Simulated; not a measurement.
Molecular dynamics of C$_{3}$H$_{4}$F$_{2}$O

C$_{3}$H$_{4}$F$_{2}$O, SMILES CC(=O)C(F)F, computed with RKS PBE/def2-SVP.

The geometry comes from this level: PBE0-D4/def2-TZVP. Figures and captions count atoms from 1; the log counts them from 0 in places.

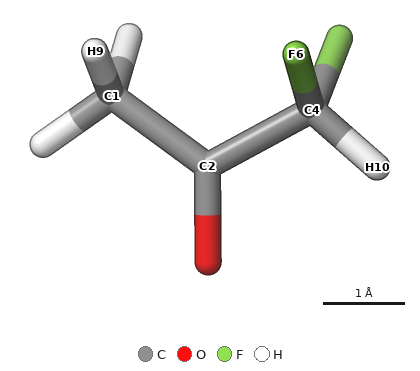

*The input geometry (stick view, seen at a tilt; atoms are numbered from 1 in the order of the input).*

Bond lengths as drawn: C–C 1.49 to 1.53 Å, C–F 1.35 to 1.36 Å, C–H 1.09 Å and C–O 1.20 Å.

### Input
```yaml
crystal:
  periodic: [false, false, false]
  atoms:
    - {symbol: C, position_ang: [-0.457234, -0.962124, 0.743163]}
    - {symbol: C, position_ang: [0.634513, -0.260843, 0.002223]}
    - {symbol: O, position_ang: [1.775224, -0.632332, -0.059692]}
    - {symbol: C, position_ang: [0.241230, 1.029360, -0.729357]}
    - {symbol: F, position_ang: [-0.719902, 0.752673, -1.643550]}
    - {symbol: F, position_ang: [-0.277567, 1.912637, 0.157319]}
    - {symbol: H, position_ang: [-0.065060, -1.859249, 1.217049]}
    - {symbol: H, position_ang: [-1.265075, -1.219577, 0.053220]}
    - {symbol: H, position_ang: [-0.883849, -0.291783, 1.493753]}
    - {symbol: H, position_ang: [1.100921, 1.480037, -1.231029]}
basis:
  gaussian: {orbitals: def2-SVP}
hamiltonian: {xc: {name: PBE}}
md: {timestep: 1 fs, n_steps: 30, ensemble: nve, temperature: 300, initial_velocities: maxwell_boltzmann, seed: 281}
```

Launched with:
```bash
dft run in.yaml --threads 4 --pin off --events-out ev --progress --plain --max-ram 10444MiB
```

### The program's output
```
Functional definition: PBE
  name "PBE"
  cite "Perdew, Burke & Ernzerhof, Phys. Rev. Lett. 77, 3865 (1996) doi:10.1103/PhysRevLett.77.3865"
  parent pbe
  parameter kappa = 0.804
  parameter beta = 0.06672455060314922
  exchange = pbe_x(kappa = kappa, mu = beta*pi^2/3)
  correlation = pbe_c(beta = beta)
1145 factors; their error is unknown
mean field evaluation 1: about -10630.4652 eV, gradient 5.7e1 eV
mean field evaluation 2: about -10620.3692 eV, gradient 9.0e1 eV
mean field evaluation 4: about -10637.2774 eV, gradient 5.1e0 eV
mean field evaluation 8: about -10637.3310 eV, gradient 2.4e-1 eV
mean field evaluation 16: about -10637.2631 eV, gradient 6.1e-4 eV
mean field -10637.26313585 eV, -390.9122100464 hartree, gradient 4.9e-5 eV, S^2 0.000000; 0 other end points of the search recorded, 0 dependent functions left out
the calculation of the forces begins
reference -10637.26316168 eV, -390.9122109957 hartree; 24, 24 occupied and 80, 80 virtual orbitals, 1145 factors
md step     0: t =     0.00 fs  T =   300.0 K  F+E_penalty+E_count = -10637.26313585 eV  E_kin = 0.310224 eV  conserved = -10636.95291185 eV  (29 SCF iters)
these checks for a lower state are left out or cut short: starts, cluster_reference, orbital_swaps, neighbouring_geometries, increment
1145 factors; their error is unknown
mean field -10637.19513463 eV, -390.9097110477 hartree, gradient 9.7e-6 eV, S^2 0.000000; 0 other end points of the search recorded, 0 dependent functions left out
the calculation of the forces begins
reference -10637.19516034 eV, -390.9097119927 hartree; 24, 24 occupied and 80, 80 virtual orbitals, 1145 factors
md step     1: t =     1.00 fs  T =   239.9 K  F+E_penalty+E_count = -10637.19513463 eV  E_kin = 0.248078 eV  conserved = -10636.94705648 eV  (32 SCF iters)
[... from here on the SCF iterations and repeated set-up lines of each step are left out, up to the last step ...]
md step     2: t =     2.00 fs  T =   167.4 K  F+E_penalty+E_count = -10637.11162658 eV  E_kin = 0.173103 eV  conserved = -10636.93852329 eV  (33 SCF iters)
md step     3: t =     3.00 fs  T =   179.9 K  F+E_penalty+E_count = -10637.12906268 eV  E_kin = 0.186070 eV  conserved = -10636.94299256 eV  (33 SCF iters)
md step     4: t =     4.00 fs  T =   232.5 K  F+E_penalty+E_count = -10637.19023762 eV  E_kin = 0.240406 eV  conserved = -10636.94983114 eV  (33 SCF iters)
md step     5: t =     5.00 fs  T =   234.6 K  F+E_penalty+E_count = -10637.19161759 eV  E_kin = 0.242629 eV  conserved = -10636.94898841 eV  (33 SCF iters)
md step     6: t =     6.00 fs  T =   180.6 K  F+E_penalty+E_count = -10637.13203491 eV  E_kin = 0.186765 eV  conserved = -10636.94527008 eV  (32 SCF iters)
md step     7: t =     7.00 fs  T =   117.9 K  F+E_penalty+E_count = -10637.06412079 eV  E_kin = 0.121967 eV  conserved = -10636.94215343 eV  (33 SCF iters)
md step     8: t =     8.00 fs  T =    94.8 K  F+E_penalty+E_count = -10637.03824543 eV  E_kin = 0.098051 eV  conserved = -10636.94019482 eV  (33 SCF iters)
md step     9: t =     9.00 fs  T =   137.2 K  F+E_penalty+E_count = -10637.08362233 eV  E_kin = 0.141861 eV  conserved = -10636.94176113 eV  (33 SCF iters)
md step    10: t =    10.00 fs  T =   218.1 K  F+E_penalty+E_count = -10637.17347499 eV  E_kin = 0.225525 eV  conserved = -10636.94794973 eV  (33 SCF iters)
md step    11: t =    11.00 fs  T =   257.2 K  F+E_penalty+E_count = -10637.21835674 eV  E_kin = 0.265991 eV  conserved = -10636.95236598 eV  (32 SCF iters)
md step    12: t =    12.00 fs  T =   209.8 K  F+E_penalty+E_count = -10637.16369810 eV  E_kin = 0.216940 eV  conserved = -10636.94675825 eV  (32 SCF iters)
md step    13: t =    13.00 fs  T =   153.2 K  F+E_penalty+E_count = -10637.09662331 eV  E_kin = 0.158404 eV  conserved = -10636.93821967 eV  (32 SCF iters)
md step    14: t =    14.00 fs  T =   183.4 K  F+E_penalty+E_count = -10637.13256980 eV  E_kin = 0.189680 eV  conserved = -10636.94289021 eV  (33 SCF iters)
md step    15: t =    15.00 fs  T =   251.8 K  F+E_penalty+E_count = -10637.21082688 eV  E_kin = 0.260351 eV  conserved = -10636.95047552 eV  (33 SCF iters)
md step    16: t =    16.00 fs  T =   259.8 K  F+E_penalty+E_count = -10637.21838733 eV  E_kin = 0.268608 eV  conserved = -10636.94977922 eV  (33 SCF iters)
md step    17: t =    17.00 fs  T =   200.2 K  F+E_penalty+E_count = -10637.15248228 eV  E_kin = 0.207004 eV  conserved = -10636.94547818 eV  (30 SCF iters)
md step    18: t =    18.00 fs  T =   128.9 K  F+E_penalty+E_count = -10637.07492608 eV  E_kin = 0.133325 eV  conserved = -10636.94160130 eV  (33 SCF iters)
md step    19: t =    19.00 fs  T =   103.9 K  F+E_penalty+E_count = -10637.04715865 eV  E_kin = 0.107464 eV  conserved = -10636.93969421 eV  (33 SCF iters)
md step    20: t =    20.00 fs  T =   149.4 K  F+E_penalty+E_count = -10637.09688181 eV  E_kin = 0.154486 eV  conserved = -10636.94239596 eV  (33 SCF iters)
md step    21: t =    21.00 fs  T =   223.9 K  F+E_penalty+E_count = -10637.18089751 eV  E_kin = 0.231519 eV  conserved = -10636.94937891 eV  (33 SCF iters)
md step    22: t =    22.00 fs  T =   237.9 K  F+E_penalty+E_count = -10637.19905637 eV  E_kin = 0.245965 eV  conserved = -10636.95309127 eV  (33 SCF iters)
md step    23: t =    23.00 fs  T =   159.4 K  F+E_penalty+E_count = -10637.11016464 eV  E_kin = 0.164831 eV  conserved = -10636.94533377 eV  (33 SCF iters)
md step    24: t =    24.00 fs  T =    94.2 K  F+E_penalty+E_count = -10637.03392756 eV  E_kin = 0.097430 eV  conserved = -10636.93649763 eV  (33 SCF iters)
md step    25: t =    25.00 fs  T =   140.9 K  F+E_penalty+E_count = -10637.08949150 eV  E_kin = 0.145668 eV  conserved = -10636.94382350 eV  (33 SCF iters)
md step    26: t =    26.00 fs  T =   221.0 K  F+E_penalty+E_count = -10637.18028990 eV  E_kin = 0.228561 eV  conserved = -10636.95172862 eV  (33 SCF iters)
md step    27: t =    27.00 fs  T =   226.4 K  F+E_penalty+E_count = -10637.18385529 eV  E_kin = 0.234149 eV  conserved = -10636.94970620 eV  (33 SCF iters)
md step    28: t =    28.00 fs  T =   164.5 K  F+E_penalty+E_count = -10637.11458375 eV  E_kin = 0.170133 eV  conserved = -10636.94445087 eV  (32 SCF iters)
md step    29: t =    29.00 fs  T =   104.4 K  F+E_penalty+E_count = -10637.04849879 eV  E_kin = 0.107975 eV  conserved = -10636.94052421 eV  (32 SCF iters)
these checks for a lower state are left out or cut short: starts, cluster_reference, orbital_swaps, neighbouring_geometries, increment
1145 factors; their error is unknown
mean field -10637.04670369 eV, -390.9042563112 hartree, gradient 1.2e-5 eV, S^2 0.000000; 0 other end points of the search recorded, 0 dependent functions left out
the calculation of the forces begins
reference -10637.04672951 eV, -390.9042572602 hartree; 24, 24 occupied and 80, 80 virtual orbitals, 1145 factors
1145 factors; their error is unknown
mean field evaluation 256: about -10637.0456 eV, gradient 5.7e0 eV
mean field -10637.04670368 eV, -390.9042563112 hartree, gradient 2.1e-5 eV, S^2 0.000000; 1 other end points of the search recorded, 0 dependent functions left out
the calculation of the forces begins
reference -10637.04672951 eV, -390.9042572602 hartree; 24, 24 occupied and 80, 80 virtual orbitals, 1145 factors
md step    30: t =    30.00 fs  T =   103.4 K  F+E_penalty+E_count = -10637.04670368 eV  E_kin = 0.106963 eV  conserved = -10636.93974035 eV  (30 SCF iters)
```

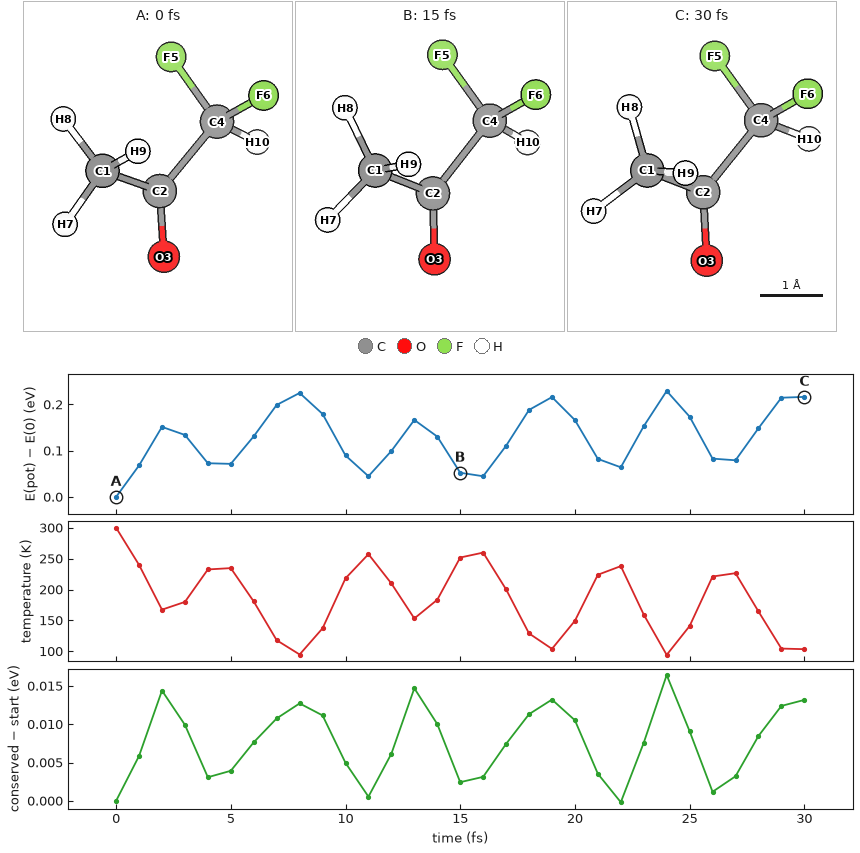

*Frames of the molecular dynamics (ball-and-stick, seen at a tilt) above the curves, on which the letters mark them.*

The trajectory kept here has 31 frames over 30 fs. The temperature starts at 300 K, ranges from 94 to 300 K and averages 173 K over the second half. The potential energy ends 0.216 eV above its first value. The conserved quantity stays within 0.017 eV. After an unweighted best fit of the last frame on the first, the root-mean-square displacement is 0.21 Å, and H8 has moved furthest (0.34 Å).

```
Total energy: -10637.04672951 eV, -390.9042572602 hartree
Atom 0 at    -0.467619    -0.950369     0.766625 Å, force     0.622631     1.670011     1.704109 eV/Å
Atom 1 at     0.662434    -0.277412    -0.021757 Å, force     0.424775    -0.067556     0.805812 eV/Å
Atom 2 at     1.825378    -0.669875    -0.036604 Å, force    -1.017739     0.427543    -0.269564 eV/Å
Atom 3 at     0.227365     1.039720    -0.746737 Å, force     1.074849     1.019317    -0.002208 eV/Å
Atom 4 at    -0.724076     0.752155    -1.669920 Å, force    -0.083844    -0.079833    -0.123619 eV/Å
Atom 5 at    -0.313914     1.924928     0.164934 Å, force    -0.087905    -0.514190     0.017631 eV/Å
Atom 6 at    -0.247025    -2.010376     0.913086 Å, force     0.113620    -0.334881     0.272598 eV/Å
Atom 7 at    -1.385787    -0.813239     0.223087 Å, force    -1.045409    -0.013859    -0.546814 eV/Å
Atom 8 at    -0.655167    -0.378784     1.817464 Å, force     0.606645    -1.181496    -2.032846 eV/Å
Atom 9 at     1.098846     1.619730    -1.220339 Å, force    -0.607623    -0.925056     0.174899 eV/Å
Dipole moment:    -0.217743    -0.027591     0.078838 e Å
```

### Trajectory as extended XYZ (Å, eV, eV/Å), 10 of the 31 frames kept, from step=0 to step=30
```
10
Properties=species:S:1:pos:R:3:forces:R:3 step=0 time_fs=0.0 energy=-10637.26314 temperature=300.0
C    -0.4572   -0.9621    0.7432    0.0699   0.0673  -0.0633
C     0.6345   -0.2608    0.0022   -0.7896   0.3918  -0.0426
O     1.7752   -0.6323   -0.0597    1.4531  -0.5405  -0.0339
C     0.2412    1.0294   -0.7294   -0.2642  -0.1269   0.1474
F    -0.7199    0.7527   -1.6436   -0.4214  -0.1841  -0.4548
F    -0.2776    1.9126    0.1573   -0.1956   0.4091   0.4647
H    -0.0651   -1.8592    1.2170    0.2042  -0.4748   0.2515
H    -1.2651   -1.2196    0.0532   -0.4205  -0.1051  -0.3372
H    -0.8838   -0.2918    1.4938   -0.2370   0.3433   0.3583
H     1.1009    1.4800   -1.2310    0.6012   0.2197  -0.2901
10
Properties=species:S:1:pos:R:3:forces:R:3 step=3 time_fs=3.0 energy=-10637.12906 temperature=179.9
C    -0.4541   -0.9631    0.7445   -0.1570  -1.8772  -2.0531
C     0.6425   -0.2384    0.0149   -0.5765  -0.9792  -0.2210
O     1.7796   -0.6429   -0.0592    0.9302  -0.0601   0.0088
C     0.2418    1.0201   -0.7277   -0.6928   0.4781   0.1347
F    -0.7274    0.7540   -1.6534    0.0895  -0.1842  -0.0784
F    -0.2797    1.9128    0.1579   -0.2732   0.2812   0.4385
H    -0.0614   -1.9098    1.2032   -0.2521   0.5156  -0.2626
H    -1.3507   -1.1713    0.0388    1.1649   0.1690   0.7456
H    -0.8275   -0.3047    1.4634   -0.9979   1.4316   1.9175
H     1.1010    1.4912   -1.1928    0.7649   0.2253  -0.6300
10
Properties=species:S:1:pos:R:3:forces:R:3 step=7 time_fs=7.0 energy=-10637.06412 temperature=117.9
C    -0.4537   -0.9764    0.7322   -0.4297   2.2694   1.9788
C     0.6479   -0.2208    0.0292    0.3151  -2.2121  -0.4231
O     1.7920   -0.6568   -0.0582   -0.3390   0.6592   0.1470
C     0.2378    1.0154   -0.7258    0.7084   1.7603  -0.7998
F    -0.7364    0.7544   -1.6668    0.5577  -0.1332   0.4011
F    -0.2845    1.9148    0.1615   -0.2204   0.1106   0.1717
H    -0.0839   -1.9219    1.1580   -0.0259  -0.0145   0.0554
H    -1.3377   -1.0922    0.0968   -0.2538  -0.1790  -0.3860
H    -0.8378   -0.2167    1.5849    0.6525  -1.5991  -1.3195
H     1.1624    1.5144   -1.2048   -0.9648  -0.6616   0.1744
10
Properties=species:S:1:pos:R:3:forces:R:3 step=10 time_fs=10.0 energy=-10637.17347 temperature=218.1
C    -0.4572   -0.9716    0.7356    0.4654   1.9611   1.5479
C     0.6537   -0.2249    0.0364    0.3953  -1.9150  -0.7067
O     1.8001   -0.6636   -0.0567   -0.6833   0.7744   0.1896
C     0.2391    1.0251   -0.7300   -0.1938   0.6911  -0.1694
F    -0.7405    0.7540   -1.6749    0.6894  -0.0543   0.5891
F    -0.2893    1.9170    0.1653   -0.0833   0.0681  -0.0337
H    -0.1072   -1.9240    1.1240    0.1427  -0.4867   0.1964
H    -1.3319   -1.0457    0.1180   -0.8799  -0.2503  -0.8735
H    -0.7989   -0.2753    1.5823    0.2783  -0.7899  -0.5253
H     1.1363    1.4789   -1.2081   -0.1308   0.0014  -0.2144
10
Properties=species:S:1:pos:R:3:forces:R:3 step=13 time_fs=13.0 energy=-10637.09662 temperature=153.2
C    -0.4579   -0.9551    0.7474    0.1791  -1.8020  -2.4362
C     0.6621   -0.2424    0.0386   -0.1207  -0.7483  -0.8864
O     1.8047   -0.6664   -0.0542   -0.3124   0.4605   0.1442
C     0.2386    1.0395   -0.7352   -1.1812  -0.6859   0.5649
F    -0.7415    0.7534   -1.6804    0.6160   0.0271   0.6490
F    -0.2945    1.9195    0.1689    0.0867   0.0392  -0.2261
H    -0.1219   -1.9579    1.1025   -0.1347   0.2855  -0.2234
H    -1.3827   -1.0188    0.0784    0.9021  -0.0427   0.4765
H    -0.7445   -0.3849    1.5569   -0.9506   1.7358   2.5473
H     1.1025    1.4450   -1.2311    0.9157   0.7309  -0.6096
10
Properties=species:S:1:pos:R:3:forces:R:3 step=17 time_fs=17.0 energy=-10637.15248 temperature=200.2
C    -0.4591   -0.9465    0.7467   -0.5261   0.1647   1.6724
C     0.6709   -0.2724    0.0318   -0.9296   0.9353  -0.6993
O     1.8091   -0.6667   -0.0497    0.5101  -0.1125   0.0467
C     0.2292    1.0524   -0.7383    0.8250  -0.4840  -0.4927
F    -0.7387    0.7527   -1.6832    0.2846   0.0643   0.6075
F    -0.3007    1.9231    0.1721    0.1710  -0.0472  -0.3837
H    -0.1562   -1.9711    1.0482   -0.0251   0.0924  -0.0818
H    -1.3504   -0.9876    0.0798    0.0781   0.0978   0.2103
H    -0.7546   -0.3827    1.7380    0.4042  -0.6462  -1.6324
H     1.1325    1.4742   -1.3110   -0.7922  -0.0645   0.7530
10
Properties=species:S:1:pos:R:3:forces:R:3 step=20 time_fs=20.0 energy=-10637.09688 temperature=149.4
C    -0.4632   -0.9415    0.7548    0.5840   0.5537   2.2485
C     0.6705   -0.2884    0.0207   -0.7287   1.4882  -0.3950
O     1.8149   -0.6673   -0.0460    0.3760  -0.2115  -0.0168
C     0.2266    1.0575   -0.7433    0.6762  -0.6773  -0.2221
F    -0.7349    0.7526   -1.6820    0.0320   0.0359   0.4294
F    -0.3045    1.9256    0.1725    0.1655  -0.1591  -0.3737
H    -0.1860   -1.9691    0.9970    0.1712  -0.4782   0.1848
H    -1.3103   -0.9555    0.1040   -1.3169   0.1329  -0.6624
H    -0.7425   -0.4087    1.7754    0.4706  -0.6312  -1.8352
H     1.1021    1.5017   -1.3152   -0.4300  -0.0535   0.6426
10
Properties=species:S:1:pos:R:3:forces:R:3 step=23 time_fs=23.0 energy=-10637.11017 temperature=159.4
C    -0.4643   -0.9343    0.7755    0.2144  -1.8792  -2.9672
C     0.6653   -0.2941    0.0068    0.0979   1.3437  -0.0308
O     1.8225   -0.6688   -0.0424   -0.4401  -0.0017  -0.0912
C     0.2281    1.0575   -0.7494   -0.6897  -1.1921   0.8692
F    -0.7310    0.7526   -1.6789   -0.1236  -0.0062   0.1742
F    -0.3076    1.9274    0.1713    0.1008  -0.3056  -0.2547
H    -0.2040   -1.9987    0.9588    0.0032   0.1428   0.0919
H    -1.3583   -0.9128    0.0893    0.2544   0.0551   0.5392
H    -0.6969   -0.4754    1.6832   -0.4862   1.3477   2.0427
H     1.0441    1.5292   -1.2713    1.0689   0.4954  -0.3733
10
Properties=species:S:1:pos:R:3:forces:R:3 step=27 time_fs=27.0 energy=-10637.18385 temperature=226.4
C    -0.4646   -0.9421    0.7756   -0.5697   0.1487  -0.3993
C     0.6602   -0.2875   -0.0116    0.8293   0.5464   0.4776
O     1.8283   -0.6706   -0.0384   -1.2370   0.3632  -0.2008
C     0.2253    1.0466   -0.7495    0.7443   0.3884   0.2030
F    -0.7266    0.7525   -1.6737   -0.1608  -0.0532  -0.0545
F    -0.3111    1.9274    0.1679   -0.0626  -0.4866  -0.0706
H    -0.2276   -2.0180    0.9224   -0.0179   0.2260   0.1944
H    -1.3927   -0.8513    0.1365    0.3732  -0.1072   0.5262
H    -0.6812   -0.4217    1.7665    0.3323  -0.3663  -0.8363
H     1.0749    1.6078   -1.2444   -0.2311  -0.6595   0.1602
10
Properties=species:S:1:pos:R:3:forces:R:3 step=30 time_fs=30.0 energy=-10637.04670 temperature=103.4
C    -0.4676   -0.9504    0.7666    0.6226   1.6700   1.7041
C     0.6624   -0.2774   -0.0218    0.4248  -0.0676   0.8058
O     1.8254   -0.6699   -0.0366   -1.0177   0.4275  -0.2696
C     0.2274    1.0397   -0.7467    1.0748   1.0193  -0.0022
F    -0.7241    0.7522   -1.6699   -0.0838  -0.0798  -0.1236
F    -0.3139    1.9249    0.1649   -0.0879  -0.5142   0.0176
H    -0.2470   -2.0104    0.9131    0.1136  -0.3349   0.2726
H    -1.3858   -0.8132    0.2231   -1.0454  -0.0139  -0.5468
H    -0.6552   -0.3788    1.8175    0.6066  -1.1815  -2.0328
H     1.0988    1.6197   -1.2203   -0.6076  -0.9251   0.1749
```

### Results in brief

- outcome: finished
- mean temperature over the second half: 173 K
- trajectory: 30 steps, 30 fs
- ensemble: nve
- temperature in the input: 300 K
- time step: 1 fs
- potential energy (last step): −10637.0467 eV
- SCF solution under orbital rotations (last step): stable
- largest force (length of the vector) (last step): 2.466 eV/Å
- dipole moment (last step): 1.12 D
- hardware: 4 threads of AMD EPYC, 23 GiB of memory available, shared host
- wall time: 23 s (CPU time 84 s)
- peak memory: 0.51 GiB

### Remarks

So short a trajectory is not equilibrated.
